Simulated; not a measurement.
## MgS (Niningerite, Fm-3m): from the cell to its phonons

How does MgS (Niningerite, Fm-3m) vibrate, and is this structure a minimum?

Calculated with an electronic-structure code; DFT PBEsol, scalar-relativistic, plane waves, PAW.

### 1. The structure

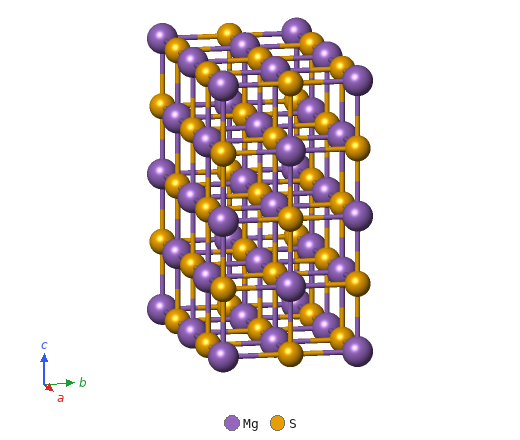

The starting structure, seen slightly off an axis (magnesium purple, sulfur orange). 2×1×2 cells are drawn. This picture shows the conventional cell, with its axes. Some periodic images of atoms are drawn too.

### 2. Bringing the structure to rest

The cell and atoms are relaxed, since residual forces and stress would shift the frequencies.

input.yaml

```yaml
crystal:
  lattice:
    - [0.0, 2.60165, 2.60165]
    - [2.60165, 0.0, 2.60165]
    - [2.60165, 2.60165, 0.0]
  atoms:
    - { symbol: Mg, position: [0.0, 0.0, 0.0] }
    - { symbol: S, position: [0.5, 0.5, 0.5] }
kpoints:
  mp_grid: { grid: [8, 8, 8] }
hamiltonian:
  xc: pbesol
scf:
  occupations: { method: gaussian, width: 0.02 }
output:
  forces: true
  stress: true
  eigenvalues: true
  write_density: true
  write_potential: true
  elf: true
  volumetric_format: npy
relax:
  adjacent_minimum: "off"
  f_tol: 0.005
  max_steps: 80
  cell: { stress_tol: 0.05 }
```

Command:

```
dft run input.yaml --threads 4 --pin off --max-ram 7168MiB --backend cpu --events-out ev --progress --plain --runs-dir out
```

Numbers of over 12 decimals in the logs are rounded to 6 here.

What it wrote:

```text
Engine: dft, aarch64-unknown-linux-gnu
Pseudopotentials: kind: paw
Pseudopotential: Mg, paw, valence charge 10, recommended cutoff 420 eV (normal), Mg.paw
Pseudopotential: S, paw, valence charge 6, recommended cutoff 420 eV (normal), S.paw
Functional definition: PBEsol
  exchange = pbesol_x
  correlation = pbesol_c
Crystal: 2 atoms, lattice volume = 35.219 Å³
Basis set: ecut = 420 eV, 701 PW (Γ), exchange–correlation on 50×50×50 points (8 copies of the dense FFT grid, shifted against one another)
Bands: 12, of which v1, the nominal top of the filled ones, is band 8 counted from 1 (7 counted from 0)
Symmetry: 48 space group operations
Space group: Fm-3m (ITA 225), of the structure as read, at distance tolerance 3.3e-5 Å
k-points: 29 of 512
Non-local potential: Mg, projectors of the file, l = 0: 3, l = 1: 2, l = 2: 1
Non-local potential: S, projectors of the file, l = 0: 2, l = 1: 2, l = 2: 2
PAW form: soft (Blöchl's): semilocal exchange-correlation on the pseudo side does not see the compensation charge
PAW frozen core: Mg, regenerated for the run's functional, and the local potential with it (the file was generated under x = pbe(κ = 0.804, μ = 0.219515), c = pbe(β = 0.066725))
PAW frozen core: S, regenerated for the run's functional, and the local potential with it (the file was generated under x = pbe(κ = 0.804, μ = 0.219515), c = pbe(β = 0.066725))
PAW one-centre angular grid: Mg, 110 points (default); XC on 64 Gauss nodes
PAW one-centre angular grid: S, 110 points (default); XC on 64 Gauss nodes
Initial density: superposition of atomic densities (neutral atoms: chi_scale 0, normalization atom), corrected by the library's trained network
Initial wavefunctions: pseudopotential atomic-orbital guess
Functional: x = pbesol(κ = 0.804, μ = 0.123457), c = pbesol(β = 0.046)
SCF iter   1: F=—  HF=-2799.919192 eV  |F-HF|=—  |Δ(HF+E_count)|=         —  Δρ=3.81e-3  dr2=7.16e-3  ethr=1.77e-3  ⟨swp⟩=7.0  Hψ=2150  notcnv=0
preconditioner: auto → none  [insulator: Δε(μ)=2.637 eV  Ē_g=11.644 eV  σ=0.020 eV  W_gap=1.00  n_scr=8 (ndim 8)  ℏωp=17.7 eV  f_vac=0.000  D(μ)=0.00/eV (n_scr^D=0)  ε∞_Penn≈3.3]
SCF iter   2: F=—  HF=-2799.916361 eV  |F-HF|=—  |Δ(HF+E_count)|=   2.83e-3  Δρ=1.14e-3  dr2=3.18e-4  ethr=4.47e-5  ⟨swp⟩=2.1  Hψ=798  notcnv=0
SCF iter   3: F=—  HF=-2799.916362 eV  |F-HF|=—  |Δ(HF+E_count)|=   4.25e-7  Δρ=3.74e-4  dr2=2.73e-5  ethr=1.99e-6  ⟨swp⟩=2.1  Hψ=570  notcnv=0
SCF iter   4: F=—  HF=-2799.916384 eV  |F-HF|=—  |Δ(HF+E_count)|=   2.21e-5  Δρ=4.38e-5  dr2=4.49e-7  ethr=1.70e-7  ⟨swp⟩=1.0  Hψ=348  notcnv=0
iter 5 did not close the SCF: its close was put off for the readings that it lacked (scf_convergence_deferred on its scf_iter line)
SCF iter   5: F=-2799.916384 eV  HF=-2799.916384 eV  |F-HF|=1.45e-9  |Δ(HF+E_count)|=   2.23e-7  Δρ=4.14e-6  dr2=1.69e-9  ethr=2.81e-9  ⟨swp⟩=2.1  Hψ=556  notcnv=0
SCF iter   6: F=-2799.916384 eV  HF=-2799.916384 eV  |F-HF|=0.00e0  |Δ(HF+E_count)|=   1.58e-9  Δρ=2.06e-7  dr2=4.60e-12  ethr=1.06e-11  ⟨swp⟩=4.1  Hψ=1629  notcnv=0
SCF 1 converged in 6 iterations: F = -2799.916384 eV  dr2 = 4.60e-12
  greatest PAW one-centre occupation: 1.000 electrons in one spin orbital (limit 2), on the Mg atom at site 0 (counted from 0), in its partial waves of l = 0
relax step   1: F+E_penalty+E_count = -2799.91638398 eV  Δ(F+E_penalty+E_count) = +0.000e0 eV  max|allowed force component| = 1.233e-30 eV/Å  Δτ_max = 0.0000 Å  P = -0.935 GPa  Ω = 35.219 Å³  (6 SCF iters, accepted)
Crystal: 2 atoms, lattice volume = 34.857 Å³
Initial density: handed on by an earlier stage of this run
Initial wavefunctions: those handed on with the density
iter 1 solved again at ethr=2.37e-7 eV; its pass at ethr=3.10e-3 eV (dr2=3.79e-5 eV) is discarded
SCF iter   1: F=—  HF=-2799.917636 eV  |F-HF|=—  |Δ(HF+E_count)|=         —  Δρ=2.80e-4  dr2=3.45e-5  ethr=2.37e-7  ⟨swp⟩=2.0  Hψ=2460  notcnv=0
preconditioner: auto → none  [insulator: Δε(μ)=2.722 eV  Ē_g=11.737 eV  σ=0.020 eV  W_gap=1.00  n_scr=8 (ndim 8)  ℏωp=17.8 eV  f_vac=0.000  D(μ)=0.00/eV (n_scr^D=0)  ε∞_Penn≈3.3]
SCF iter   2: F=—  HF=-2799.917632 eV  |F-HF|=—  |Δ(HF+E_count)|=   3.51e-6  Δρ=1.29e-4  dr2=5.52e-6  ethr=2.16e-7  ⟨swp⟩=2.0  Hψ=580  notcnv=0
SCF iter   3: F=—  HF=-2799.917631 eV  |F-HF|=—  |Δ(HF+E_count)|=   1.08e-6  Δρ=3.00e-5  dr2=2.81e-7  ethr=3.45e-8  ⟨swp⟩=2.0  Hψ=550  notcnv=0
SCF iter   4: F=-2799.917631 eV  HF=-2799.917631 eV  |F-HF|=7.62e-9  |Δ(HF+E_count)|=   1.62e-8  Δρ=6.22e-6  dr2=1.27e-8  ethr=1.25e-9  ⟨swp⟩=9.2  Hψ=2258  notcnv=0
SCF 2 converged in 4 iterations: F = -2799.917631 eV  dr2 = 1.27e-8
relax step   2: F+E_penalty+E_count = -2799.91763092 eV  Δ(F+E_penalty+E_count) = -1.247e-3 eV  max|allowed force component| = 1.058e-29 eV/Å  Δτ_max = 0.0000 Å  P = -0.152 GPa  Ω = 34.857 Å³  energy of the carried Pulay correction = +1.182e-5 eV  (4 SCF iters, dr2 threshold 2.00e-7 eV, accepted)
Crystal: 2 atoms, lattice volume = 34.788 Å³
Basis set: ecut = 420 eV, 645 PW (Γ), exchange–correlation on 50×50×50 points (8 copies of the dense FFT grid, shifted against one another)
iter 1 solved again at ethr=8.63e-9 eV; its pass at ethr=3.10e-3 eV (dr2=1.38e-6 eV) is discarded
SCF iter   1: F=—  HF=-2799.917657 eV  |F-HF|=—  |Δ(HF+E_count)|=         —  Δρ=5.43e-5  dr2=1.26e-6  ethr=8.63e-9  ⟨swp⟩=2.0  Hψ=2456  notcnv=0
preconditioner: auto → none  [insulator: Δε(μ)=2.726 eV  Ē_g=11.749 eV  σ=0.020 eV  W_gap=1.00  n_scr=8 (ndim 8)  ℏωp=17.8 eV  f_vac=0.000  D(μ)=0.00/eV (n_scr^D=0)  ε∞_Penn≈3.3]
SCF iter   2: F=—  HF=-2799.917666 eV  |F-HF|=—  |Δ(HF+E_count)|=   8.70e-6  Δρ=2.61e-5  dr2=2.19e-7  ethr=7.89e-9  ⟨swp⟩=2.0  Hψ=580  notcnv=0
SCF iter   3: F=-2799.917666 eV  HF=-2799.917666 eV  |F-HF|=2.23e-9  |Δ(HF+E_count)|=   2.98e-8  Δρ=5.43e-6  dr2=9.68e-9  ethr=3.63e-10  ⟨swp⟩=8.7  Hψ=2257  notcnv=0
SCF 3 converged in 3 iterations: F = -2799.917666 eV  dr2 = 9.68e-9
relax step   3: F+E_penalty+E_count = -2799.91766574 eV  Δ(F+E_penalty+E_count) = -3.482e-5 eV  max|allowed force component| = 1.052e-29 eV/Å  Δτ_max = 0.0000 Å  P = +0.003 GPa  Ω = 34.788 Å³  energy of the carried Pulay correction = +1.410e-5 eV  (3 SCF iters, dr2 threshold 5.81e-8 eV, accepted)
Initial wavefunctions: pseudopotential atomic-orbital guess (no wavefunctions were taken with the density)
iter 1 solved again at ethr=4.39e-6 eV; its pass at ethr=3.10e-3 eV (dr2=7.02e-4 eV) is discarded
SCF iter   1: F=—  HF=-2799.917642 eV  |F-HF|=—  |Δ(HF+E_count)|=         —  Δρ=6.25e-6  dr2=7.22e-9  ethr=4.39e-6  ⟨swp⟩=2.2  Hψ=2779  notcnv=0
eigensolver tolerance schedule: the retry pair's looser diagonalisation over-reported the residual by 97283.88 of it (diagonalisation noise at an unbounded share of the residual, at the tolerance the schedule requests for it); recorded, not acted on — ethr = c·dr2/N_el stays at c = 1.0e-1
preconditioner: auto → none  [insulator: Δε(μ)=2.727 eV  Ē_g=11.749 eV  σ=0.020 eV  W_gap=1.00  n_scr=8 (ndim 8)  ℏωp=17.8 eV  f_vac=0.000  D(μ)=0.00/eV (n_scr^D=0)  ε∞_Penn≈3.3]
SCF iter   2: F=—  HF=-2799.917650 eV  |F-HF|=—  |Δ(HF+E_count)|=   8.45e-6  Δρ=3.06e-6  dr2=1.94e-9  ethr=4.51e-11  ⟨swp⟩=4.0  Hψ=835  notcnv=0
SCF iter   3: F=—  HF=-2799.917650 eV  |F-HF|=—  |Δ(HF+E_count)|=  5.83e-10  Δρ=1.27e-6  dr2=2.47e-10  ethr=1.21e-11  ⟨swp⟩=2.5  Hψ=597  notcnv=0
SCF iter   4: F=-2799.917650 eV  HF=-2799.917650 eV  |F-HF|=6.82e-12  |Δ(HF+E_count)|=  2.58e-10  Δρ=2.34e-7  dr2=1.75e-11  ethr=1.00e-12  ⟨swp⟩=4.1  Hψ=1506  notcnv=0
SCF 4 converged in 4 iterations: F = -2799.917650 eV  dr2 = 1.75e-11
relax step   4: F+E_penalty+E_count = -2799.91765007 eV  Δ(F+E_penalty+E_count) = +1.567e-5 eV  max|allowed force component| = 1.045e-29 eV/Å  Δτ_max = 0.0000 Å  P = +0.003 GPa  Ω = 34.788 Å³  stress off target by 3.16e-3 GPa  SCF on the basis re-selected at this cell (its energy is not comparable with the rows above)  (4 SCF iters)
basis re-selected at this cell: Δ(F+E_penalty+E_count) = +1.567e-5 eV, ΔP = +0.000 GPa vs the last step (what re-selecting the basis moved, of the pressure what is left beyond the Pulay correction that the steps carried, after the strain that the cell walked since its last selection, with what the two solves' SCF thresholds leave and, on support functions, any second-order correction that the steps lacked; it is no m [...]
SCF converged after 4 iterations
Free energy (F): -2799.917650 eV
Harris-Foulkes:  -2799.917650 eV  (|F-HF|=6.82e-12)
Internal energy: -2799.917650 eV  (E = F + TS)
E sigma→0 (E₀):  -2799.917650 eV
Fermi energy:    7.841034 eV
--- Per-component energies (eV) ---
  E_band       = -328.625832
  E_kinetic    = 185.159798
  E_local      = -1659.545612  (includes V_loc(G=0)·N_el)
  E_nonlocal   = 124.264926
  E_hartree    = 590.231708
  E_xc         = -126.442642
  E_vxc        = -126.748682  (∫ρ·V_xc dr)
  E_paw        = -865.672632  (= ΣΔE_a)
  E_vpaw       = -32.219721  (= ΣTr[D̂ρ^β])
  E_aug_tail   = -0.000003  (compensation charges beyond the density's cutoff)
  E_ewald      = -1048.034005
  E_core_change = 0.120812  (= ΣΔE_core)
  E_smearing   = -0.000000  (= −TS)
  E_closure    = 0.000000  (closes the sum)
  Σ components = -2799.917650   (vs F -2799.917650, Δ=0.00e0)
--- Forces (eV/Å), atoms counted from 1 ---
  atom   1  Mg    -0.00000000     0.00000000    -0.00000000
  atom   2  S      0.00000000    -0.00000000     0.00000000
  max |Σ_I F_I| component: 1.99e-29 eV/Å
--- Stress (GPa, compression-positive) ---
        0.003158      -0.000000      -0.000000
       -0.000000       0.003158      -0.000000
       -0.000000      -0.000000       0.003158
  P = ⅓ Tr σ = 0.0032 GPa (0.032 kbar)
--- Band table (eV; the first three rows and the last of 29) ---
  k-point 0: bands = [... 4 lower, -6.2739, 6.4777, 6.4777, 6.4777, 10.1678, 14.2831, 14.2831, 14.2831]
  k-point 1: bands = [... 4 lower, -6.1173, 5.4014, 6.3724, 6.3724, 10.9721, 13.9733, 14.5382, 14.5382]
  k-point 2: bands = [... 4 lower, -5.6925, 3.6012, 6.1436, 6.1436, 11.3466, 14.1918, 14.1918, 14.7379]
  k-point 28: bands = [... 4 lower, -4.4807, 3.1486, 3.1486, 4.0526, 11.7237, 14.3091, 14.3091, 14.4836]
--- Relaxed structure (3 steps of the walk, 3 accepted, 1 SCFs on fresh bases) ---
  F+E_penalty+E_count = -2799.91765007 eV   max|allowed force component| = 1.045e-29 eV/Å   (the final SCF, on the basis selected at the relaxed cell)
  cell:  # Å, volume = 34.7878 Å³
    - [0, 2.590991, 2.590991]
    - [2.590991, 0, 2.590991]
    - [2.590991, 2.590991, 0]
  atoms:
    - { symbol: Mg, position: [0, 0, 0] }
    - { symbol: S, position: [0.500000, 0.500000, 0.500000] }
```

It took 1.1 s on 4 threads of Arm Neoverse V2, shared host; peak memory 0.36 GiB; 3.3 s of CPU time.

Relaxation path:

```tsv
step	energy less that of the first step (eV)	largest force component (eV/Å)	pressure (GPa)	volume (Å³)
1	0.0000	0.0000	-0.94	35.22
2	-0.0012	0.0000	-0.15	34.86
3	-0.0013	0.0000	0.00	34.79
4*	-0.0013	0.0000	0.00	34.79
```

Relaxation steps marked * repeat the geometry before them on a plane-wave basis chosen anew for their cell, so energy and pressure can jump there.

The run keeps the 48 symmetry operations that it works with, so distortions that break them were not tested.

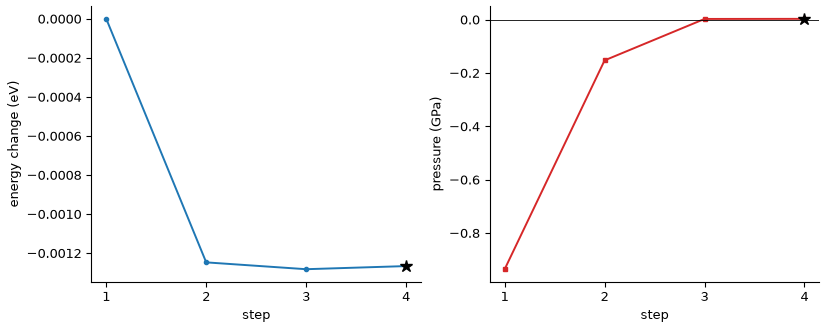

Energy and pressure along the relaxation. Stars mark steps on a basis chosen anew.

```tsv
conventional cell, symmetrised	before	after	change
a (Å)	5.203	5.182	-0.4 %
b (Å)	5.203	5.182	-0.4 %
c (Å)	5.203	5.182	-0.4 %
volume (Å³/atom)	17.61	17.39	-1.2 %
```

The relaxed structure:

```cif
data_structure
_symmetry_space_group_name_H-M 'P 1'
_symmetry_Int_Tables_number 1
_cell_length_a 3.6642
_cell_length_b 3.6642
_cell_length_c 3.6642
_cell_angle_alpha 60.000
_cell_angle_beta 60.000
_cell_angle_gamma 60.000
_cell_volume 34.79
loop_
_atom_site_label
_atom_site_type_symbol
_atom_site_fract_x
_atom_site_fract_y
_atom_site_fract_z
_atom_site_occupancy
Mg1 Mg 0.00000 0.00000 0.00000 1
S2 S 0.50000 0.50000 0.50000 1
```

This step gave:

```
pressure           : 0.003158 GPa
gap on the k-mesh  : 2.727 eV
volume per atom    : 17.39 Å³
direct gap on mesh : 3.690 eV
```

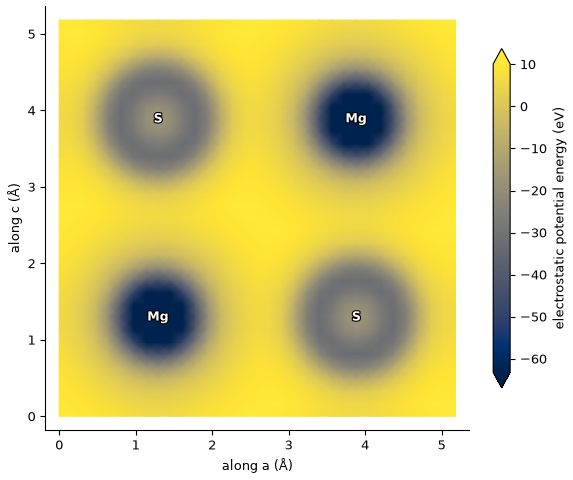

Electrostatic potential energy in the ac plane of the conventional cell at fractional y = 0.000, with atoms of Mg and S within 0.2 Å of it. With pseudopotentials it is smooth inside the atoms' cores, unlike the true potential. The map starts off the cell's origin, so that atoms lie inside it.

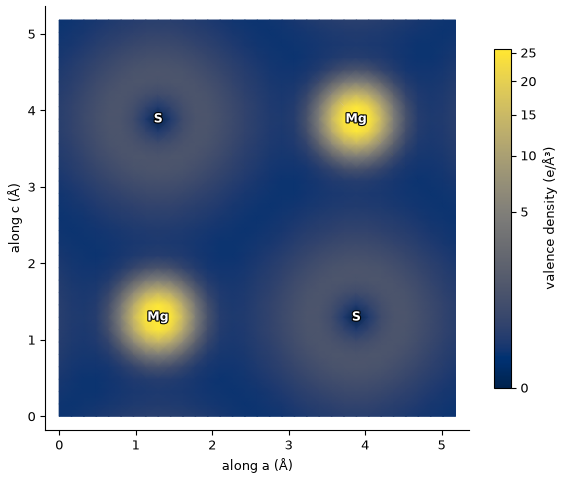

Valence density in the ac plane of the conventional cell at fractional y = 0.000, with atoms of Mg and S within 0.2 Å of it. It is the smooth field of the valence electrons, not physical close to the nuclei. The map starts off the cell's origin, so that atoms lie inside it. The colour scale is stretched toward low values.

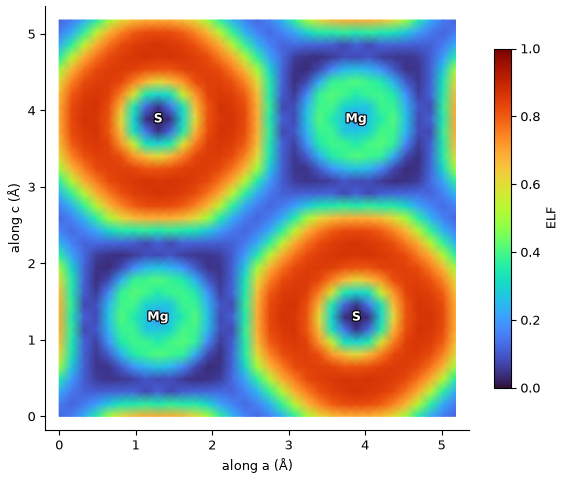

ELF in the ac plane of the conventional cell at fractional y = 0.000, with atoms of Mg and S within 0.2 Å of it. It is the smooth field of the valence electrons, not physical close to the nuclei. The map starts off the cell's origin, so that atoms lie inside it.

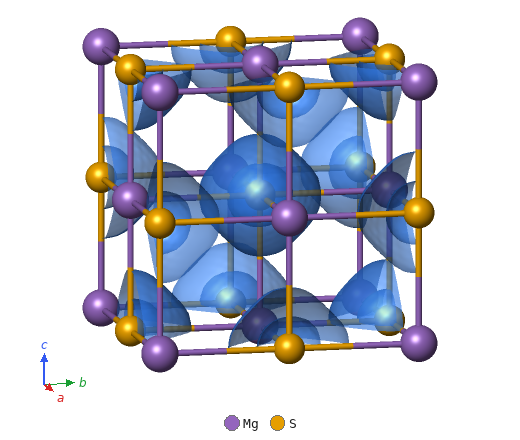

Surface of ELF = 0.79.

In this step the volume went from 17.61 to 17.39 Å³/atom.

### 3. Tight relaxation

Phonons need a cell at rest on their own settings, so the relaxation is repeated with tight tolerances on forces and stress on the k mesh and occupations of the first response run.

input.yaml

```yaml
crystal:
  lattice:
    - [0.0, 2.5909905693, 2.5909905693]
    - [2.5909905693, 0.0, 2.5909905693]
    - [2.5909905693, 2.5909905693, 0.0]
  atoms:
    - { symbol: Mg, position: [0.0, 0.0, 0.0] }
    - { symbol: S, position: [0.5, 0.5, 0.5] }
kpoints:
  mp_grid: { grid: [8, 8, 8] }
hamiltonian:
  xc: pbesol
scf:
  occupations: { method: fixed }
output:
  forces: true
  stress: true
  eigenvalues: true
relax:
  adjacent_minimum: "off"
  f_tol: 0.001
  max_steps: 60
  cell: { stress_tol: 0.01 }
```

What it wrote:

```text
[...]
Crystal: 2 atoms, lattice volume = 34.788 Å³
Basis set: ecut = 420 eV, 645 PW (Γ), exchange–correlation on 50×50×50 points (8 copies of the dense FFT grid, shifted against one another)
Bands: 12, of which v1, the nominal top of the filled ones, is band 8 counted from 1 (7 counted from 0)
Symmetry: 48 space group operations
[...]
k-points: 29 of 512
[...]
k-point 28: bands = [... 4 lower, -4.4807, 3.1486, 3.1486, 4.0526, 11.7237, 14.3091, 14.3091, 14.4836]
--- Relaxed structure (1 steps of the walk, 1 accepted, 1 SCFs on fresh bases) ---
[...]
cell:  # Å, volume = 34.7878 Å³
    - [0.0, 2.5909905693, 2.5909905693]
    - [2.5909905693, 0.0, 2.5909905693]
    - [2.5909905693, 2.5909905693, 0.0]
  atoms:
    - { symbol: Mg, position: [0.0, 0.0, 0.0] }
    - { symbol: S, position: [0.500000, 0.500000, 0.500000] }
[key lines of the parts left out:]
SCF converged after 7 iterations
Free energy (F): -2799.917650 eV
Fermi energy:    6.477742 eV
P = ⅓ Tr σ = 0.0032 GPa (0.032 kbar)
```

It took 0.59 s on 4 threads; peak memory 0.35 GiB.

Little changed from the start: no atom moved by 0.005 Å and no cell edge by 0.1 %.

The forces vanish by symmetry and the pressure is 0.003 GPa, within the tolerances set. The cell now holds 17.39 Å³/atom.

(Part 1 of 2 ends here.)

[Logs are printed without paths, hosts, clocks, repeated set-up lines and the standing remarks that a program may print on its own settings, such as how far it seeks lower states.]

[Hosts, paths, dates, database ids (printed as entryN), source tags and the programs' standing remarks are cut or masked in the printed files.]
